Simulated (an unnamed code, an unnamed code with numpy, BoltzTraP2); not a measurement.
# MgO: band edges, effective masses and transport, part 2 of 3

Wanted: the gap, valleys, effective masses and constant-relaxation-time transport of MgO.

unnamed code; DFT PBEsol, scalar-relativistic, plane waves, PAW.

So far, gap on the ground-state mesh (eV): step 2 (a first look on a coarse mesh) 3.32; step 3 (relaxing cell and atoms, k-mesh 9×9×6, smearing width 0.02 eV) 3.27. The relaxed cell has a = 3.494, c = 4.194 Å (conventional setting).

## 5. Band mesh and path

Transport needs the bands over the whole zone. They are solved at fixed density on 21×21×14 points, with empty bands.

File input.yaml:

```yaml
crystal:
  lattice:
    - [3.4939500481, 0.0, 0.0]
    - [-1.7469750241, 3.0258495012, 0.0]
    - [0.0, 0.0, 4.1940264038]
  atoms:
    - { symbol: Mg, position: [0.6666666667, 0.3333333333, 0.75] }
    - { symbol: Mg, position: [0.3333333333, 0.6666666667, 0.25] }
    - { symbol: O, position: [0.6666666667, 0.3333333333, 0.25] }
    - { symbol: O, position: [0.3333333333, 0.6666666667, 0.75] }
kpoints:
  mp_grid: { grid: [9, 9, 6] }
  band_path:
    path:
      - [[0.0, 0.0, 0.0], [0.5, 0.0, 0.0], [0.33333333, 0.33333333, 0.0], [0.0, 0.0, 0.0], [0.0, 0.0, 0.5], [0.5, 0.0, 0.5], [0.33333333, 0.33333333, 0.5], [0.0, 0.0, 0.5]]
      - [[0.5, 0.0, 0.5], [0.5, 0.0, 0.0]]
      - [[0.33333333, 0.33333333, 0.5], [0.33333333, 0.33333333, 0.0]]
    npoints: 8
hamiltonian:
  xc: pbesol
scf:
  occupations: { method: gaussian, width: 0.01 }
  n_extra_bands: 10
output:
  eigenvalues: true
  boltztrap: { nscf_kmesh: [21, 21, 14] }
checkpoint:
  read: start.run
  write: ck
  compress: false
  write_wavefunctions: false
  write_every: 100000
```

Launch:

```sh
dft run input.yaml --threads 2 --pin off --max-ram 5120MiB --backend cpu --events-out ev --progress --plain --runs-dir out
```

Numbers of over 12 decimals in the logs are rounded to 6 here.

What it wrote:

```text
Warning: checkpoint.read: basis.xc_grid differs: saved 2, current 1 (points along each axis for each point of the dense box; where the key is left out runs that use forces, runs that use the stress, dielectric runs by a finite field, finite-displacement phonons, runs of phonons.displacement_patterns under a GGA or a meta-GGA, phonons by method: dfpt, dielectric runs by the response, runs on support functions, runs on [...]
[...]
Crystal: 4 atoms, lattice volume = 44.340 Å³
Basis set: ecut = 420 eV, 837 PW (Γ)
Bands: 26, of which v1, the nominal top of the filled ones, is band 16 counted from 1 (15 counted from 0)
Symmetry: 24 space group operations
[...]
k-points: 48 of 486
[...]
SCF iter   2: F=-4951.481941 eV  HF=-4951.481941 eV  |F-HF|=4.03e-9  |Δ(HF+E_count)|=   7.38e-8  Δρ=4.59e-6  dr2=1.88e-9  ethr=2.49e-11  ⟨swp⟩=3.8  Hψ=3434  notcnv=0
SCF 1 converged in 2 iterations: F = -4951.481941 eV  dr2 = 1.88e-9
[...]
NSCF: frozen V_eff on 75 k-points
[...]
SCF converged after 2 iterations
Free energy (F): -4951.481941 eV
[...]
Internal energy: -4951.481941 eV  (E = F + TS)
E sigma→0 (E₀):  -4951.481941 eV
Fermi energy:    7.637425 eV
[...]
--- Band table (eV; the first three rows and the last of 48) ---
  k-point 0: bands = [... 12 lower, 4.2727, 5.1980, 5.1980, 6.0002, 9.2747, 15.3161, 18.0235, 18.3882, ... 6 higher]
  k-point 1: bands = [... 12 lower, 4.3294, 5.1312, 5.1312, 5.4822, 9.8282, 14.8064, 18.2916, 18.2916, ... 6 higher]
  k-point 2: bands = [... 12 lower, 4.4896, 4.4945, 4.9525, 4.9525, 10.9797, 13.6579, 18.3127, 18.3127, ... 6 higher]
  k-point 47: bands = [... 12 lower, 3.5136, 3.5136, 5.6206, 5.6206, 13.9784, 13.9784, 16.6866, 16.6866, ... 6 higher]
```

Elapsed: 14 s, on 2 threads of Arm Neoverse N1, shared host; peak memory 0.41 GiB.

This step gave:

```
free energy     : -4951.4819 eV
energy per atom : -1237.8705 eV
```

Electronic bands along the path, in eV, zero at the Fermi level of the run; v1 is the highest filled band, c1 the lowest empty one:

| point | v4 | v3 | v2 | v1 | c1 | c2 |
| --- | --- | --- | --- | --- | --- | --- |
| Γ | -3.37 | -2.44 | -2.44 | -1.64 | 1.64 | 7.68 |
| M | -3.97 | -3.61 | -2.94 | -2.16 | 5.20 | 7.28 |
| K | -3.83 | -3.45 | -3.45 | -2.53 | 5.50 | 7.19 |
| Γ | -3.37 | -2.44 | -2.44 | -1.64 | 1.64 | 7.68 |
| A | -2.92 | -2.92 | -2.92 | -2.92 | 4.67 | 4.67 |
| L | -3.17 | -3.17 | -2.46 | -2.46 | 5.52 | 5.52 |
| H | -4.12 | -4.12 | -2.02 | -2.02 | 6.34 | 6.34 |
| A | -2.92 | -2.92 | -2.92 | -2.92 | 4.67 | 4.67 |
| jump to L | -3.17 | -3.17 | -2.46 | -2.46 | 5.52 | 5.52 |
| M | -3.97 | -3.61 | -2.94 | -2.16 | 5.20 | 7.28 |
| jump to H | -4.12 | -4.12 | -2.02 | -2.02 | 6.34 | 6.34 |
| K | -3.83 | -3.45 | -3.45 | -2.53 | 5.50 | 7.19 |

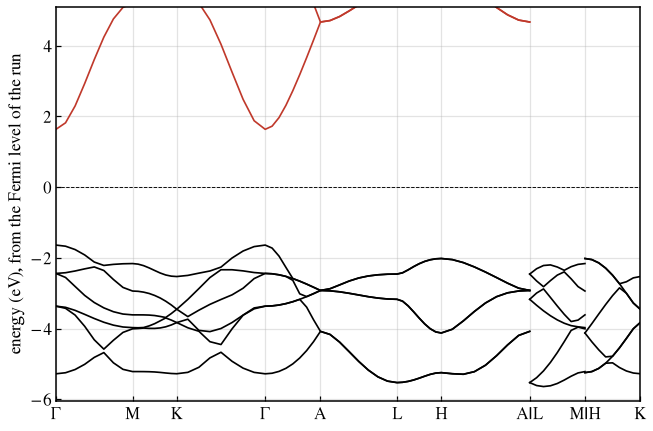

Electronic bands along the path; lines of filled and empty bands in two colours.

On this path the gap is direct, 3.27 eV, with the valence top at Γ and the conduction bottom at Γ.

## 6. Curvature at the band edges

Central differences along 13 directions give the curvature at each extremum. Two step lengths are used, which the caption names.

input.yaml, the sections that differ from step 5:

```yaml
kpoints:
  mp_grid: { grid: [9, 9, 6] }
output:
  eigenvalues: true
  eigenstates:
    kpoints:
      - [0.0, 0.0, 0.0]
      - [0.004448635, -0.002224318, 0.0]
      - [0.0, 0.003852631, 0.0]
      - [0.0, 0.0, 0.00534]
      - [0.00314566, 0.001151392, 0.0]
      - [0.00314566, -0.004297052, 0.0]
      - [0.00314566, -0.00157283, 0.00377595]
      - [0.00314566, -0.00157283, -0.00377595]
      [... 151 more points cut here ...]
# crystal, hamiltonian, scf, checkpoint: as in step 5
```

What it wrote:

```text
[...]
Crystal: 4 atoms, lattice volume = 44.340 Å³
Basis set: ecut = 420 eV, 837 PW (Γ)
Bands: 26, of which v1, the nominal top of the filled ones, is band 16 counted from 1 (15 counted from 0)
Symmetry: 24 space group operations
[...]
k-points: 48 of 486
[...]
SCF iter   2: F=-4951.481941 eV  HF=-4951.481941 eV  |F-HF|=4.03e-9  |Δ(HF+E_count)|=   7.38e-8  Δρ=4.59e-6  dr2=1.88e-9  ethr=2.49e-11  ⟨swp⟩=3.8  Hψ=3434  notcnv=0
SCF 1 converged in 2 iterations: F = -4951.481941 eV  dr2 = 1.88e-9
[...]
SCF converged after 2 iterations
Free energy (F): -4951.481941 eV
[...]
Internal energy: -4951.481941 eV  (E = F + TS)
E sigma→0 (E₀):  -4951.481941 eV
Fermi energy:    7.637425 eV
[...]
--- Band table (eV; the first three rows and the last of 48) ---
  k-point 0: bands = [... 12 lower, 4.2727, 5.1980, 5.1980, 6.0002, 9.2747, 15.3161, 18.0235, 18.3882, ... 6 higher]
  k-point 1: bands = [... 12 lower, 4.3294, 5.1312, 5.1312, 5.4822, 9.8282, 14.8064, 18.2916, 18.2916, ... 6 higher]
  k-point 2: bands = [... 12 lower, 4.4896, 4.4945, 4.9525, 4.9525, 10.9797, 13.6579, 18.3127, 18.3127, ... 6 higher]
  k-point 47: bands = [... 12 lower, 3.5136, 3.5136, 5.6206, 5.6206, 13.9784, 13.9784, 16.6866, 16.6866, ... 6 higher]
```

The job ended after 6.3 s (2 threads; peak memory 0.31 GiB; 12 s of CPU time).

Numbers from this step:

* gap: 3.275 eV
* least direct gap at the extrema: 3.275 eV

Principal masses from central differences at 0.008 and 0.03 1/Å; none where several bands meet, where no mass tensor could be fitted or where the gap at the point is too small for a parabola. Band extrema:

| band | point | k1 | k2 | k3 | valleys in the zone | degeneracy | E - E_VBM (eV) | direct gap there (eV) | m1 (m_e) | m2 (m_e) | m3 (m_e) | DOS mass of one valley (m_e) | conductivity mass (m_e) | non-parabolicity (1/eV) |
| --- | --- | --- | --- | --- | --- | --- | --- | --- | --- | --- | --- | --- | --- | --- |
| conduction | Γ | 0 | 0 | 0 | 1 | 1 | 3.275 | 3.275 | 0.334 | 0.334 | 0.367 | 0.345 | 0.345 | - |
| valence | Γ | 0 | 0 | 0 | 1 | 1 | 0 | 3.275 | 0.388 | 2.04 | 2.04 | 1.17 | 0.843 | - |
| valence | H | 0.3333 | 0.3333 | -0.5 | 2 | 2 | -0.3796 | 8.358 | - | - | - | - | - | - |

Cartesian directions of the cell. Directional masses, by row:

| band | point | branch from the edge | offset from the edge (eV) | m along 100 (m_e) | m along 010 (m_e) | m along 001 (m_e) | m along 110 (m_e) | m along 101 (m_e) | m along 011 (m_e) | m along 111 (m_e) |
| --- | --- | --- | --- | --- | --- | --- | --- | --- | --- | --- |
| conduction | Γ | 1 | 0 | 0.334 | 0.334 | 0.367 | 0.334 | 0.35 | 0.35 | 0.345 |
| valence | Γ | 1 | 0 | 2.02 | 2.03 | 0.386 | 2.02 | 0.654 | 0.654 | 0.845 |
| valence | H | 1 | 0 | 2.5 | 2.48 | 1.03 | 2.52 | 5.68 | 5.48 | 8.4 |
| valence | H | 2 | 0 | 2.5 | 2.48 | 1.03 | 2.52 | 0.85 | 0.853 | 0.948 |

The band alignment (eV, zero at the valence-band maximum):

|  | energy (eV) |
| --- | --- |
| conduction Γ | 3.27 |
| valence Γ | 0.00 |
| valence H | -0.38 |
| valence H | -0.38 |

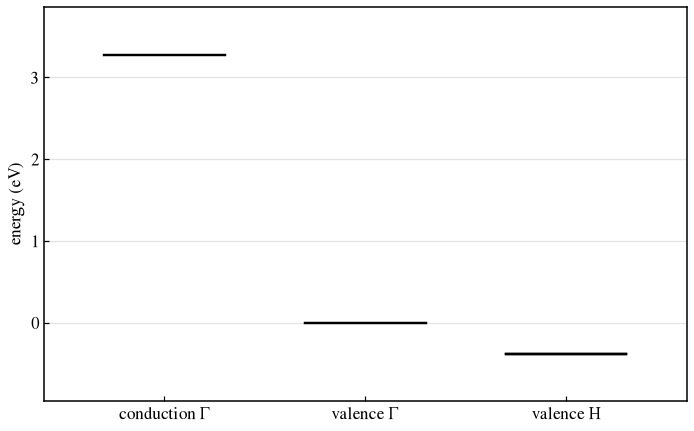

Band alignment.

The refined gap is 3.275 eV, within a few meV of the value on the ground-state mesh.

## 7. Boltzmann transport at constant relaxation time

Boltzmann transport with one relaxation time: doping only moves the chemical potential, and τ drops out of the Seebeck and Hall coefficients.

This step: DFT PBEsol, scalar-relativistic, plane waves, PAW (unnamed code with numpy post-processing).

This step gave:

```
hole density-of-states mass at 300 K     : 1.24 m_e, all valleys
electron density-of-states mass at 300 K : 0.349 m_e, all valleys; rough where light
gap used                                 : 3.275 eV
```

Rigid bands, constant relaxation time; rows that the mesh does not resolve are left out; y agrees with x. Transport, by row, the first 40 of 47 rows:

| T (K) | doping (cm^-3, + holes) | mu - E_VBM (eV) | S x (uV/K) | S z (uV/K) | sigma/tau x (1/(Ω m s)) | sigma/tau z (1/(Ω m s)) | kappa_e/tau x (W/(m K s)) | kappa_e/tau z (W/(m K s)) | S² sigma/tau x (W/(m K² s)) | S² sigma/tau z (W/(m K² s)) | R_H, B along z (cm³/C) | Lorenz number (1e-8 V²/K²) | conductivity mass (m_e) | minority/majority carriers | mean S with tau ~ 1/DOS (uV/K) |
| --- | --- | --- | --- | --- | --- | --- | --- | --- | --- | --- | --- | --- | --- | --- | --- |
| 300 | -1.00e21 | 4.122 | -12.8 | -12 | 5.71e19 | 4.85e19 | 4.17e14 | 3.54e14 | 9.33e9 | 7.01e9 | -0.00625 | 2.43 | 0.52 | 2.00e-71 | -2.9 |
| 300 | -3.00e20 | 3.696 | -25.2 | -25.2 | 2.06e19 | 1.80e19 | 1.49e14 | 1.30e14 | 1.31e10 | 1.14e10 | -0.0208 | 2.41 | 0.428 | 9.60e-64 | -12.3 |
| 300 | -1.00e20 | 3.486 | -50.4 | -49.7 | 7.55e18 | 6.65e18 | 5.27e13 | 4.65e13 | 1.91e10 | 1.64e10 | -0.0624 | 2.33 | 0.389 | 9.50e-60 | -29.7 |
| 300 | -3.00e19 | 3.367 | -101.7 | -100.6 | 2.38e18 | 2.13e18 | 1.53e13 | 1.37e13 | 2.46e10 | 2.15e10 | -0.208 | 2.14 | 0.368 | 3.20e-57 | -66.9 |
| 300 | -1.00e19 | 3.308 | -173.2 | -171.4 | 8.07e17 | 7.31e17 | 4.80e12 | 4.33e12 | 2.42e10 | 2.15e10 | -0.624 | 1.98 | 0.36 | 9.20e-56 | -129.2 |
| 300 | -3.00e18 | 3.266 | -267.3 | -265.3 | 2.44e17 | 2.22e17 | 1.38e12 | 1.25e12 | 1.74e10 | 1.56e10 | -2.08 | 1.89 | 0.357 | 1.60e-54 | -217.8 |
| 300 | -1.00e18 | 3.234 | -359 | -357 | 8.14e16 | 7.43e16 | 4.56e11 | 4.11e11 | 1.05e10 | 9.47e9 | -6.25 | 1.86 | 0.357 | 1.60e-53 | -307.5 |
| 300 | -1.00e17 | 3.173 | -556 | -554.1 | 8.14e15 | 7.44e15 | 4.53e10 | 4.08e10 | 2.52e9 | 2.28e9 | -62.5 | 1.85 | 0.356 | 1.80e-51 | -503.5 |
| 300 | 1.00e17 | 0.1513 | 725.7 | 709.6 | 1.28e15 | 5.76e15 | 7.55e9 | 2.91e10 | 6.74e8 | 2.90e9 | 63.2 | 1.77 | 1.02 | 1.80e-51 | 658 |
| 300 | 1.00e18 | 0.0915 | 527.5 | 511.5 | 1.28e16 | 5.75e16 | 7.55e10 | 2.91e11 | 3.56e9 | 1.50e10 | 6.32 | 1.78 | 1.02 | 1.70e-53 | 459.9 |
| 300 | 3.00e18 | 0.0627 | 433.4 | 417.3 | 3.84e16 | 1.72e17 | 2.27e11 | 8.75e11 | 7.21e9 | 3.00e10 | 2.11 | 1.78 | 1.02 | 1.90e-54 | 366 |
| 300 | 1.00e19 | 0.0298 | 331.6 | 315.4 | 1.28e17 | 5.68e17 | 7.61e11 | 2.92e12 | 1.40e10 | 5.65e10 | 0.633 | 1.8 | 1.03 | 1.60e-55 | 264.8 |
| 300 | 3.00e19 | -0.0032 | 242.1 | 225.7 | 3.80e17 | 1.66e18 | 2.32e12 | 8.77e12 | 2.23e10 | 8.47e10 | 0.211 | 1.85 | 1.05 | 1.50e-56 | 176.9 |
| 300 | 1.00e20 | -0.0495 | 155 | 137.3 | 1.24e18 | 5.11e18 | 8.01e12 | 2.90e13 | 2.97e10 | 9.64e10 | 0.0636 | 1.98 | 1.11 | 7.50e-58 | 92.7 |
| 300 | 3.00e20 | -0.1133 | 96.3 | 75.6 | 3.55e18 | 1.28e19 | 2.48e13 | 8.06e13 | 3.29e10 | 7.32e10 | 0.0213 | 2.18 | 1.27 | 2.10e-59 | 37.2 |
| 300 | 1.00e21 | -0.2254 | 61.4 | 37.6 | 1.10e19 | 2.85e19 | 8.37e13 | 2.10e14 | 4.15e10 | 4.03e10 | 0.00623 | 2.49 | 1.67 | 8.30e-62 | 3.3 |
| 600 | -1.00e21 | 4.118 | -25.1 | -23.7 | 5.69e19 | 4.83e19 | 8.23e14 | 6.98e14 | 3.58e10 | 2.71e10 | -0.00626 | 2.41 | 0.522 | 3.00e-36 | -7.3 |
| 600 | -3.00e20 | 3.69 | -50.5 | -50 | 2.04e19 | 1.79e19 | 2.86e14 | 2.49e14 | 5.21e10 | 4.47e10 | -0.0208 | 2.33 | 0.432 | 4.00e-32 | -26.2 |
| 600 | -1.00e20 | 3.475 | -95.4 | -94.4 | 7.43e18 | 6.54e18 | 9.62e13 | 8.48e13 | 6.76e10 | 5.83e10 | -0.0625 | 2.16 | 0.395 | 7.50e-30 | -60.7 |
| 600 | -3.00e19 | 3.344 | -171.2 | -169.6 | 2.32e18 | 2.07e18 | 2.76e13 | 2.45e13 | 6.80e10 | 5.94e10 | -0.208 | 1.98 | 0.378 | 3.20e-28 | -125.6 |
| 600 | -1.00e19 | 3.265 | -256 | -254.1 | 7.84e17 | 7.02e17 | 8.92e12 | 7.94e12 | 5.14e10 | 4.53e10 | -0.625 | 1.89 | 0.372 | 4.40e-27 | -205.4 |
| 600 | -3.00e18 | 3.195 | -356 | -354 | 2.36e17 | 2.12e17 | 2.64e12 | 2.35e12 | 3.00e10 | 2.66e10 | -2.08 | 1.86 | 0.37 | 5.70e-26 | -303.3 |
| 600 | -1.00e18 | 3.135 | -449.5 | -447.5 | 7.89e16 | 7.09e16 | 8.76e11 | 7.80e11 | 1.59e10 | 1.42e10 | -6.25 | 1.85 | 0.37 | 5.40e-25 | -396.2 |
| 600 | -1.00e17 | 3.015 | -647.5 | -645.4 | 7.90e15 | 7.10e15 | 8.74e10 | 7.79e10 | 3.31e9 | 2.96e9 | -62.5 | 1.84 | 0.369 | 5.50e-23 | -593.8 |
| 600 | 1.00e17 | 0.3652 | 845.6 | 812.8 | 1.18e15 | 4.38e15 | 1.76e10 | 5.32e10 | 8.44e8 | 2.90e9 | 63.6 | 2.18 | 1.25 | 5.50e-23 | 749.1 |
| 600 | 1.00e18 | 0.246 | 647.3 | 614.5 | 1.18e16 | 4.38e16 | 1.76e11 | 5.32e11 | 4.95e9 | 1.65e10 | 6.36 | 2.19 | 1.25 | 5.50e-25 | 550.8 |
| 600 | 3.00e18 | 0.189 | 552.9 | 520.1 | 3.54e16 | 1.31e17 | 5.27e11 | 1.60e12 | 1.08e10 | 3.55e10 | 2.12 | 2.19 | 1.26 | 6.10e-26 | 456.3 |
| 600 | 1.00e19 | 0.1258 | 450 | 417.1 | 1.18e17 | 4.35e17 | 1.76e12 | 5.33e12 | 2.39e10 | 7.57e10 | 0.636 | 2.2 | 1.26 | 5.40e-27 | 353.4 |
| 600 | 3.00e19 | 0.0664 | 357.9 | 324.8 | 3.52e17 | 1.28e18 | 5.30e12 | 1.60e13 | 4.51e10 | 1.36e11 | 0.212 | 2.23 | 1.28 | 5.70e-28 | 260.9 |
| 600 | 1.00e20 | -0.0044 | 262.6 | 229.2 | 1.16e18 | 4.07e18 | 1.79e13 | 5.39e13 | 7.98e10 | 2.14e11 | 0.0636 | 2.34 | 1.32 | 4.30e-29 | 164.1 |
| 600 | 3.00e20 | -0.0823 | 189.2 | 156 | 3.36e18 | 1.07e19 | 5.48e13 | 1.65e14 | 1.20e11 | 2.62e11 | 0.0211 | 2.62 | 1.45 | 3.20e-30 | 86.4 |
| 600 | 1.00e21 | -0.1938 | 139.1 | 118.6 | 1.03e19 | 2.67e19 | 1.81e14 | 5.58e14 | 1.99e11 | 3.75e11 | 0.00614 | 3.24 | 1.79 | 1.10e-31 | 21.8 |
| 900 | -3.00e20 | 3.679 | -74.5 | -73.5 | 2.02e19 | 1.76e19 | 4.05e14 | 3.51e14 | 1.12e11 | 9.52e10 | -0.0209 | 2.22 | 0.437 | 2.40e-21 | -40.8 |
| 900 | -1.00e20 | 3.456 | -132.8 | -131.7 | 7.28e18 | 6.40e18 | 1.34e14 | 1.18e14 | 1.28e11 | 1.11e11 | -0.0626 | 2.04 | 0.403 | 1.30e-19 | -90 |
| 900 | -3.00e19 | 3.305 | -219.1 | -217.5 | 2.26e18 | 2.00e18 | 3.90e13 | 3.43e13 | 1.08e11 | 9.46e10 | -0.209 | 1.91 | 0.389 | 3.00e-18 | -168.9 |
| 900 | -1.00e19 | 3.202 | -308 | -306.2 | 7.61e17 | 6.76e17 | 1.28e13 | 1.13e13 | 7.22e10 | 6.34e10 | -0.626 | 1.86 | 0.384 | 3.40e-17 | -254.9 |
| 900 | -3.00e18 | 3.103 | -409.6 | -407.8 | 2.29e17 | 2.04e17 | 3.81e12 | 3.37e12 | 3.85e10 | 3.39e10 | -2.09 | 1.84 | 0.383 | 4.10e-16 | -355.4 |
| 900 | -1.00e18 | 3.015 | -503.7 | -501.8 | 7.65e16 | 6.81e16 | 1.27e12 | 1.12e12 | 1.94e10 | 1.71e10 | -6.26 | 1.84 | 0.382 | 3.80e-15 | -449.1 |
| 900 | -1.00e17 | 2.836 | -701.8 | -699.9 | 7.66e15 | 6.82e15 | 1.27e11 | 1.12e11 | 3.77e9 | 3.34e9 | -62.6 | 1.83 | 0.382 | 3.80e-13 | -647 |
| 900 | 1.00e17 | 0.6188 | 951.2 | 925.5 | 1.02e15 | 3.26e15 | 2.61e10 | 9.33e10 | 9.23e8 | 2.79e9 | 64.3 | 3.05 | 1.6 | 3.80e-13 | 816.4 |

Mean of the diagonal. Table of Seebeck coefficient by p-type doping:

| p-type doping (cm^-3) | 300 K (μV/K) | 600 K (μV/K) | 900 K (μV/K) |
| --- | --- | --- | --- |
| 1.0e17 | 720 | 835 | 943 |
| 1.0e18 | 522 | 636 | 744 |
| 3.0e18 | 428 | 542 | 650 |
| 1.0e19 | 326 | 439 | 547 |
| 3.0e19 | 237 | 347 | 454 |
| 1.0e20 | 149 | 252 | 356 |
| 3.0e20 | 89.4 | 178 | 276 |
| 1.0e21 | 53.5 | 132 | 211 |

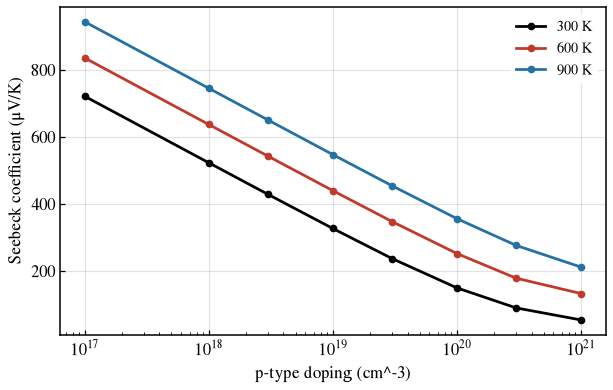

Seebeck coefficient against p-type doping.

The density of states has structure finer than the step of the table below, so its rows give means over 0.25 eV, whole bins alone (the curve runs from -1.5 to 4.74 eV). Peaks (eV: height): -1.300: 4.06, -1.140: 4.46, -0.540: 5.67.

Density of states against energy, zero at the valence-band maximum; means over each step:

| energy (eV) | density of states (states/eV/cell) |
| --- | --- |
| -1.25 | 3.41 |
| -1.00 | 3.85 |
| -0.75 | 5.17 |
| -0.50 | 4.80 |
| -0.25 | 0.537 |
| 0.00 | 0.0574 |
| 0.25 | 0 |
| 0.50 | 0 |
| 0.75 | 0 |
| 1.00 | 0 |
| 1.25 | 0 |
| 1.50 | 0 |
| 1.75 | 0 |
| 2.00 | 0 |
| 2.25 | 0 |
| 2.50 | 0 |
| 2.75 | 0 |
| 3.00 | 0 |
| 3.25 | 0.00547 |
| 3.50 | 0.0335 |
| 3.75 | 0.0574 |
| 4.00 | 0.0814 |
| 4.25 | 0.110 |
| 4.50 | 0.141 |

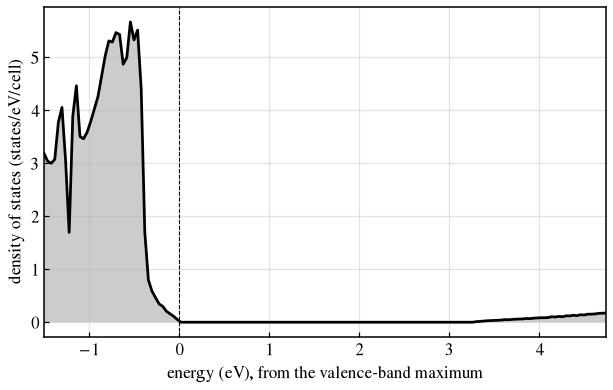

Density of states, plotted against energy.

Settings: bands on 21×21×14 points, 2408 star functions (5 a point), sums on 120×120×88; no shift of the gap.

The thermal density-of-states mass of electrons, 0.35 mₑ, agrees with 0.34 mₑ from the curvature and the valley count.

[end of part 2 of 3]

[Launcher and loader lines and one remark on files are left out of these logs.]

[Logs are printed without paths, hosts, clocks, repeated set-up lines and the standing remarks that a program may print on its own settings, such as how far it seeks lower states.]

[Hosts, paths, dates, database ids (printed as entryN), source tags and the programs' standing remarks are cut or masked in the printed files.]
